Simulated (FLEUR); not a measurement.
**CrPdO2: parallel and opposed starts**

Does CrPdO2 prefer parallel or opposed moments?

Main program and level: FLEUR MaX-R8.1; PBE with U = 3.5 eV on Cr d; all-electron FLAPW, Dirac cores, scalar-relativistic bands.

**Measured values to reproduce.**

“Magnetic structure of the conductive triangular-lattice antiferromagnet PdCrO2” (2014, arxiv:1403.2804) reports for PdCrO2, delafossite, by single-crystal neutron diffraction, magnetic refinement (NaCl-flux-grown single crystal, zero field, 2 K): moment (ordered moment per Cr, 120-degree structure models (3) and (4)) 2.2 μB [model-dependent refined moment; no uncertainty given; coplanar and non-coplanar models …].

This is a report of a sequence of runs, with most program output left out.

## (1) The starting structure

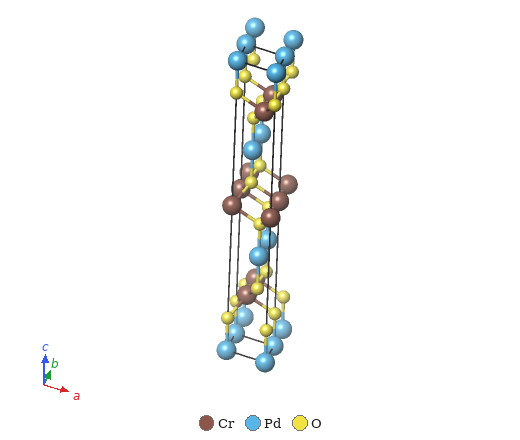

The cell as given, slightly off an axis (chromium brown, palladium blue, oxygen yellow). 1×2×1 cells are drawn. This picture shows the conventional cell, with its axes. Some periodic images of atoms are drawn too.

Coordinates:

```xyz
4
Lattice="1.4721 0.8499 6.0194 -1.4721 0.8499 6.0194 0.0000 -1.6998 6.0194" Properties=species:S:1:pos:R:3 pbc="T T T"
Cr    0.0000    0.0000    9.0291
Pd    0.0000    0.0000    0.0000
O     0.0000    0.0000   16.0478
O     0.0000    0.0000    2.0103
```

The cell comes from a database of computed structures and need not be the stable phase.

## (2) Start 1: ferro +

The parallel start is the test of whether parallel moments hold. A Hubbard U acts on the open shell, since semilocal functionals spread its electrons too much.

inpgen writes inp.xml from crystal.txt; cutoffs, mixing, functional, smearing and local orbitals are then set in the file. The k list default-1 (kpts.xml, not shown) is a Γ-centred 10×10×10 mesh; where the ranks do not divide the number of points, some are split in two of half the weight.

File inp.xml:

```
<?xml version="1.0" encoding="UTF-8" standalone="no"?>
<fleurInput fleurInputVersion="0.39">
   <comment>
      CrPdO2
   </comment>
   <calculationSetup>
      <cutoffs Kmax="4.4" Gmax="13.2" GmaxXC="13.2" numbands="0"/>
      <scfLoop itmax="120" minDistance="0.0001" maxIterBroyd="15" imix="Anderson" alpha="0.05" precondParam="0.0" spinf="2.0" sdNocoIR="T"/>
      <coreElectrons ctail="T" frcor="F" kcrel="0" coretail_lmax="0"/>
      <xcFunctional name="pbe" relativisticCorrections="F"/>
      <magnetism jspins="2"/>
      <soc l_soc="F" theta="0.0" phi="0.0" spav="F"/>
      <expertModes spex="0" secvar="F"/>
      <geometryOptimization l_f="F" forcealpha="1.0" forcemix="BFGS" epsdisp="0.00001" epsforce="0.00001"/>
      <ldaU l_linMix="F" mixParam="0.05" spinf="1.0"/>
   </calculationSetup>
   <cell>
      <bzIntegration valenceElectrons="42.0" mode="hist" fermiSmearingEnergy="0.00073499">
         <kPointListSelection listName="default-1"/>
         <xi:include xmlns:xi="http://www.w3.org/2001/XInclude" href="kpts.xml"> </xi:include>
      </bzIntegration>
      <xi:include xmlns:xi="http://www.w3.org/2001/XInclude" href="sym.xml"> </xi:include>
      <bulkLattice scale="1.0">
         <bravaisMatrix>
            <row-1>    2.7817832282459318     1.6060632955983400    11.3750129740966681</row-1>
            <row-2>   -2.7817832282459318     1.6060632955983400    11.3750129740966681</row-2>
            <row-3>    0.0000000000000000    -3.2121265913667556    11.3750129740777712</row-3>
         </bravaisMatrix>
      </bulkLattice>
   </cell>
   <atomSpecies>
      <species name="Chromium (3.000" element="Cr" atomicNumber="24">
         <mtSphere radius="2.32" gridPoints="767" logIncrement="0.016"/>
         <atomicCutoffs lmax="8" lnonsphr="6"/>
         <electronConfig flipSpins="F">
            <coreConfig>(1s1/2) (2s1/2) (2p1/2) (2p3/2)</coreConfig>
            <valenceConfig>(3s1/2) (3p1/2) (3p3/2) (4s1/2) (3d3/2) (3d5/2)</valenceConfig>
            <stateOccupation state="(4s1/2)" spinUp="0.5" spinDown="0.5"/>
            <stateOccupation state="(3d3/2)" spinUp="1.0" spinDown="1.0"/>
            <stateOccupation state="(3d5/2)" spinUp="3.0" spinDown="0.0"/>
         </electronConfig>
         <energyParameters s="4" p="4" d="3" f="4"/>
         <ldaU l="2" U="3.5" J="0.0" l_amf="F"/>
         <lo type="SCLO" l="0" n="3" eDeriv="0"/>
         <lo type="SCLO" l="1" n="3" eDeriv="0"/>
      </species>
      <species name="Palladium (Pd)" element="Pd" atomicNumber="46">
         <mtSphere radius="2.39" gridPoints="791" logIncrement="0.016"/>
         <atomicCutoffs lmax="8" lnonsphr="6"/>
         <electronConfig flipSpins="F">
            <coreConfig>(1s1/2) (2s1/2) (2p1/2) (2p3/2) (3s1/2) (3p1/2) (3p3/2) (4s1/2) (3d3/2) (3d5/2)</coreConfig>
            <valenceConfig>(4p1/2) (4p3/2) (5s1/2) (4d3/2) (4d5/2)</valenceConfig>
            <stateOccupation state="(5s1/2)" spinUp="0.500000" spinDown="0.500000"/>
            <stateOccupation state="(4d3/2)" spinUp="1.800000" spinDown="1.800000"/>
            <stateOccupation state="(4d5/2)" spinUp="2.700000" spinDown="2.700000"/>
         </electronConfig>
         <energyParameters s="5" p="5" d="4" f="4"/>
         <lo type="SCLO" l="1" n="4" eDeriv="0"/>
      </species>
      <species name="Oxygen (O)" element="O" atomicNumber="8">
         <mtSphere radius="1.31" gridPoints="433" logIncrement="0.024"/>
         <atomicCutoffs lmax="6" lnonsphr="4"/>
         <electronConfig flipSpins="F">
            <coreConfig>(1s1/2)</coreConfig>
            <valenceConfig>(2s1/2) (2p1/2) (2p3/2)</valenceConfig>
            <stateOccupation state="(2p1/2)" spinUp="0.666667" spinDown="0.666667"/>
            <stateOccupation state="(2p3/2)" spinUp="1.333333" spinDown="1.333333"/>
         </electronConfig>
         <energyParameters s="2" p="2" d="3" f="4"/>
      </species>
   </atomSpecies>
   <atomGroups>
      <atomGroup species="Chromium (3.000">
         <relPos label="                   1">1.000/2.000 1.000/2.000 1.000/2.000</relPos>
         <force calculate="T" relaxXYZ="TTT"/>
      </atomGroup>
      <atomGroup species="Palladium (Pd)">
         <relPos label="                   2">.0000000000 .0000000000 .0000000000</relPos>
         <force calculate="T" relaxXYZ="TTT"/>
      </atomGroup>
      <atomGroup species="Oxygen (O)">
         <relPos label="                   3">-.1113259100 -.1113259100 -.1113259100</relPos>
         <relPos label="                   4">.1113259100 .1113259100 .1113259100</relPos>
         <force calculate="T" relaxXYZ="TTT"/>
      </atomGroup>
   </atomGroups>
   <output dos="F" band="F" slice="F">
      <bandDOS minEnergy="-.5*Htr" maxEnergy="0.5*Htr" sigma="0.015" storeEVData="T"/>
      <plotting iplot="0" polar="F">
         <plot TwoD="T" vec1="  1.0  0.0  0.0" vec2="  0.0  1.0  0.0" vec3="  0.0  0.0  1.0" zero="  0.0  0.0  0.0" file="plot"/>
      </plotting>
      <moessbauerParams electricFieldGradient="F" isomerShift="F" coreHyperfine="F" valenceHyperfine="F"/>
   </output>
</fleurInput>
```

File crystal.txt:

```
CrPdO2
&input film=F cartesian=F /
1.47205629008  0.84989209531  6.01939763970
-1.47205629008  0.84989209531  6.01939763970
0.00000000000  -1.69978419071  6.01939763969
1.8897261246
1.0 1.0 1.0

4
24 0.50000000000  0.50000000000  0.50000000000 : 3.000
46 0.00000000000  0.00000000000  0.00000000000
8 0.88867409000  0.88867409000  0.88867409000
8 0.11132591000  0.11132591000  0.11132591000

&kpt div1=10 div2=10 div3=10 gamma=T /
```

The run is started by

```console
OMP_NUM_THREADS=1 inpgen -f crystal.txt > inpgen.log  # inp.xml is then edited as shown
OMP_NUM_THREADS=1 mpirun -n 4 fleur_MPI > fleur.log
```

It took 3 min on 4 MPI ranks of Intel Xeon Platinum 8488C (Sapphire Rapids), shared host; peak memory 0.36 GiB.

Spin moment in the muffin-tin sphere by atom:

| atom | spin moment in the muffin-tin sphere (μB) |
| --- | --- |
| Cr1 | 2.86 |
| Pd2 | -0.09 |
| O3 | -0.02 |
| O4 | -0.02 |

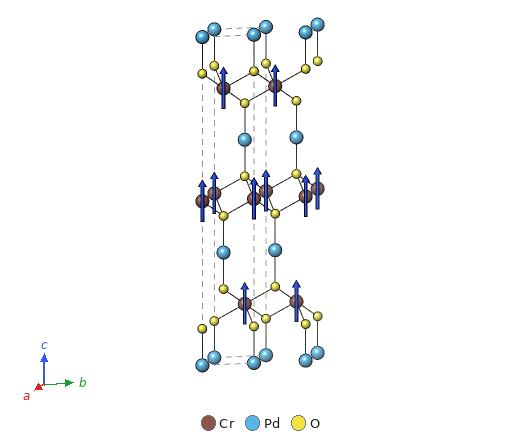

Spin moment in the muffin-tin sphere as arrows, the longest 2.86 μB. Up and down stand for the sign. Arrows give size and sign along the axis of quantisation, drawn up and down the page. 1×2×1 conventional cells are drawn. Some periodic images of atoms are drawn too.

Numbers from this step:

```
free energy                                                       : -170027.4689 eV
program's band gap on this mesh (in a metal only a level spacing) : 0.006986 eV
magnetization                                                     : 2.835 μB
final state                                                       : ferromagnetic, with opposed induced moments
```

After 26 cycles the largest moment stands at 2.86 μB.

## (3) Order 2, typed as antiferro q=(0,0,1/2) +-

Reversing part of the moments tests the sign of the couplings between them.

The cell is doubled to 8 atoms to hold this order. The mesh is halved along the doubled vector, so that both cells sample the same points. The k list default-1 (kpts.xml, not shown) is a Γ-centred 10×10×5 mesh.

inp.xml, as its differences from that of step 2:

```diff
@@ -17,3 +17,3 @@
    <cell>
-      <bzIntegration valenceElectrons="42.0" mode="hist" fermiSmearingEnergy="0.00073499">
+      <bzIntegration valenceElectrons="84.0" mode="hist" fermiSmearingEnergy="0.00073499">
          <kPointListSelection listName="default-1"/>
@@ -24,5 +24,5 @@
          <bravaisMatrix>
-            <row-1>    2.7817832282459318     1.6060632955983400    11.3750129740966681</row-1>
-            <row-2>   -2.7817832282459318     1.6060632955983400    11.3750129740966681</row-2>
-            <row-3>    0.0000000000000000    -3.2121265913667556    11.3750129740777712</row-3>
+            <row-1>    2.7817832282837265     1.6060632955794427    11.3750129740966681</row-1>
+            <row-2>   -2.7817832282837265     1.6060632955794427    11.3750129740966681</row-2>
+            <row-3>    0.0000000000000000    -6.4242531826957165    22.7500259481933362</row-3>
          </bravaisMatrix>
@@ -40,2 +40,17 @@
             <stateOccupation state="(3d5/2)" spinUp="3.0" spinDown="0.0"/>
+         </electronConfig>
+         <energyParameters s="4" p="4" d="3" f="4"/>
+         <ldaU l="2" U="3.5" J="0.0" l_amf="F"/>
+         <lo type="SCLO" l="0" n="3" eDeriv="0"/>
+         <lo type="SCLO" l="1" n="3" eDeriv="0"/>
+      </species>
+      <species name="Chromium (-3.000" element="Cr" atomicNumber="24">
+         <mtSphere radius="2.32" gridPoints="767" logIncrement="0.016"/>
+         <atomicCutoffs lmax="8" lnonsphr="6"/>
+         <electronConfig flipSpins="F">
+            <coreConfig>(1s1/2) (2s1/2) (2p1/2) (2p3/2)</coreConfig>
+            <valenceConfig>(3s1/2) (3p1/2) (3p3/2) (4s1/2) (3d3/2) (3d5/2)</valenceConfig>
+            <stateOccupation state="(4s1/2)" spinUp="0.5" spinDown="0.5"/>
+            <stateOccupation state="(3d3/2)" spinUp="1.0" spinDown="1.0"/>
+            <stateOccupation state="(3d5/2)" spinUp="0.0" spinDown="3.0"/>
          </electronConfig>
@@ -73,3 +88,7 @@
       <atomGroup species="Chromium (3.000">
-         <relPos label="                   1">1.000/2.000 1.000/2.000 1.000/2.000</relPos>
+         <relPos label="                   1">1.000/2.000 1.000/2.000 .0000000000</relPos>
+         <force calculate="T" relaxXYZ="TTT"/>
+      </atomGroup>
+      <atomGroup species="Chromium (-3.000">
+         <relPos label="                   2">1.000/2.000 1.000/2.000 1.000/2.000</relPos>
          <force calculate="T" relaxXYZ="TTT"/>
@@ -77,3 +96,4 @@
       <atomGroup species="Palladium (Pd)">
-         <relPos label="                   2">.0000000000 .0000000000 .0000000000</relPos>
+         <relPos label="                   3">.0000000000 .0000000000 -1.000/4.000</relPos>
+         <relPos label="                   4">.0000000000 .0000000000 1.000/4.000</relPos>
          <force calculate="T" relaxXYZ="TTT"/>
@@ -81,4 +101,9 @@
       <atomGroup species="Oxygen (O)">
-         <relPos label="                   3">-.1113259100 -.1113259100 -.1113259100</relPos>
-         <relPos label="                   4">.1113259100 .1113259100 .1113259100</relPos>
+         <relPos label="                   5">-.1113259100 -.1113259100 .1943370450</relPos>
+         <relPos label="                   7">.1113259100 .1113259100 -.1943370450</relPos>
+         <force calculate="T" relaxXYZ="TTT"/>
+      </atomGroup>
+      <atomGroup species="Oxygen (O)">
+         <relPos label="                   6">-.1113259100 -.1113259100 -.3056629550</relPos>
+         <relPos label="                   8">.1113259100 .1113259100 .3056629550</relPos>
          <force calculate="T" relaxXYZ="TTT"/>
```

File crystal.txt:

```
CrPdO2
&input film=F cartesian=F /
1.47205629010  0.84989209530  6.01939763970
-1.47205629010  0.84989209530  6.01939763970
0.00000000000  -3.39956838140  12.03879527940
1.8897261246
1.0 1.0 1.0

8
24 0.50000000000  0.50000000000  0.25000000000 : 3.000
24 0.50000000000  0.50000000000  0.75000000000 : -3.000
46 0.00000000000  0.00000000000  0.00000000000
46 0.00000000000  0.00000000000  0.50000000000
8 0.88867409000  0.88867409000  0.44433704500
8 0.88867409000  0.88867409000  0.94433704500
8 0.11132591000  0.11132591000  0.05566295500
8 0.11132591000  0.11132591000  0.55566295500

&kpt div1=10 div2=10 div3=5 gamma=T /
```

The job ended after 16 min (4 MPI ranks; peak memory 0.74 GiB).

Spin moment in the muffin-tin sphere by atom:

| atom | spin moment in the muffin-tin sphere (μB) |
| --- | --- |
| Cr1 | 2.82 |
| Cr2 | -2.82 |
| Pd3 | 0.00 |
| Pd4 | 0.00 |
| O5 | -0.01 |
| O6 | 0.01 |
| O7 | -0.01 |
| O8 | 0.01 |

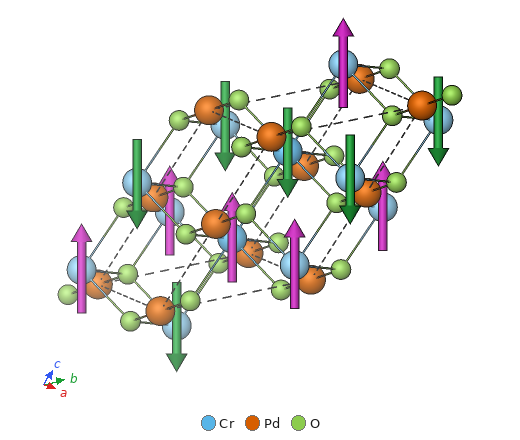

Spin moment in the muffin-tin sphere as arrows, the longest 2.82 μB. Up and down stand for the sign. Arrows give size and sign along the axis of quantisation, drawn up and down the page. The two directions have two colours. Some periodic images of atoms are drawn too.

Numbers from this step:

```yaml
free_energy: -340054.9497 eV
program_s_band_gap_on_this_mesh_in_a_metal_only_a_level_spacing: 2.31e-4 eV
magnetization: 0 μB
final_state: antiferromagnetic
```

It lies 5.92 meV a seeded atom under the first start, and its largest moment is 2.82 μB against 2.86 μB.

## (4) Start 3: antiferro q=(0,1/2,1/2) +-

This order needs a doubled cell of 8 atoms. The mesh is halved along the doubled vector, so that both cells sample the same points. The k list default-1 (kpts.xml, not shown) is a Γ-centred 10×5×10 mesh.

inp.xml, as its differences from that of step 3:

```diff
@@ -24,5 +24,5 @@
          <bravaisMatrix>
-            <row-1>    2.7817832282837265     1.6060632955794427    11.3750129740966681</row-1>
-            <row-2>   -2.7817832282837265     1.6060632955794427    11.3750129740966681</row-2>
-            <row-3>    0.0000000000000000    -6.4242531826957165    22.7500259481933362</row-3>
+            <row-1>    2.7817832282459318     1.6060632956172374    11.3750129740966681</row-1>
+            <row-2>   -5.5635664565296583     3.2121265911777828    22.7500259482122296</row-2>
+            <row-3>   -2.7817832283026234    -1.6060632957873127    22.7500259481933362</row-3>
          </bravaisMatrix>
@@ -88,3 +88,3 @@
       <atomGroup species="Chromium (3.000">
-         <relPos label="                   1">1.000/2.000 1.000/2.000 .0000000000</relPos>
+         <relPos label="                   1">1.000/2.000 .0000000000 1.000/2.000</relPos>
          <force calculate="T" relaxXYZ="TTT"/>
@@ -96,4 +96,7 @@
       <atomGroup species="Palladium (Pd)">
-         <relPos label="                   3">.0000000000 .0000000000 -1.000/4.000</relPos>
-         <relPos label="                   4">.0000000000 .0000000000 1.000/4.000</relPos>
+         <relPos label="                   3">.0000000000 .0000000000 .0000000000</relPos>
+         <force calculate="T" relaxXYZ="TTT"/>
+      </atomGroup>
+      <atomGroup species="Palladium (Pd)">
+         <relPos label="                   4">.0000000000 1.000/2.000 .0000000000</relPos>
          <force calculate="T" relaxXYZ="TTT"/>
@@ -101,4 +104,4 @@
       <atomGroup species="Oxygen (O)">
-         <relPos label="                   5">-.1113259100 -.1113259100 .1943370450</relPos>
-         <relPos label="                   7">.1113259100 .1113259100 -.1943370450</relPos>
+         <relPos label="                   5">-.1113259100 .0000000000 -.1113259100</relPos>
+         <relPos label="                   7">.1113259100 .0000000000 .1113259100</relPos>
          <force calculate="T" relaxXYZ="TTT"/>
@@ -106,4 +109,4 @@
       <atomGroup species="Oxygen (O)">
-         <relPos label="                   6">-.1113259100 -.1113259100 -.3056629550</relPos>
-         <relPos label="                   8">.1113259100 .1113259100 .3056629550</relPos>
+         <relPos label="                   6">-.1113259100 1.000/2.000 -.1113259100</relPos>
+         <relPos label="                   8">.1113259100 1.000/2.000 .1113259100</relPos>
          <force calculate="T" relaxXYZ="TTT"/>
```

File crystal.txt:

```
CrPdO2
&input film=F cartesian=F /
1.47205629008  0.84989209532  6.01939763970
-2.94411258018  1.69978419061  12.03879527941
-1.47205629011  -0.84989209541  12.03879527940
1.8897261246
1.0 1.0 1.0

8
24 0.50000000000  0.00000000000  0.50000000000 : 3.000
24 0.50000000000  0.50000000000  0.50000000000 : -3.000
46 0.00000000000  0.00000000000  0.00000000000
46 0.00000000000  0.50000000000  0.00000000000
8 0.88867409000  0.00000000000  0.88867409000
8 0.88867409000  0.50000000000  0.88867409000
8 0.11132591000  0.00000000000  0.11132591000
8 0.11132591000  0.50000000000  0.11132591000

&kpt div1=10 div2=5 div3=10 gamma=T /
```

Elapsed: 33 min, on 4 MPI ranks; peak memory 1.1 GiB.

The run was cut off at its time limit.

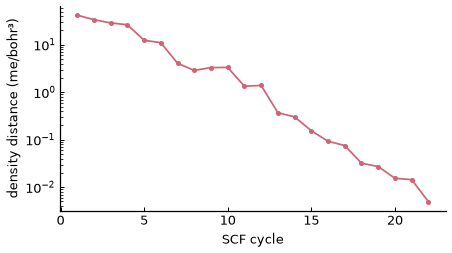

Distance of input and output densities by cycle.

After 22 cycles the density distance stands at 0.0050 me/bohr³, still falling.

(Continued in part 2 of 2.)

[Logs and program files are shortened in this print: banners, set-up blocks, solver, clock and traceback lines can be left out without a mark of their own.]

[Logs are printed without paths, hosts, clocks, repeated set-up lines and the standing remarks that a program may print on its own settings, such as how far it seeks lower states.]

[Hosts, paths, dates, database ids (printed as entryN), source tags and the programs' standing remarks are cut or masked in the printed files.]

[Where a cell is said to come from a database of computed structures, the database is the Materials Project.]
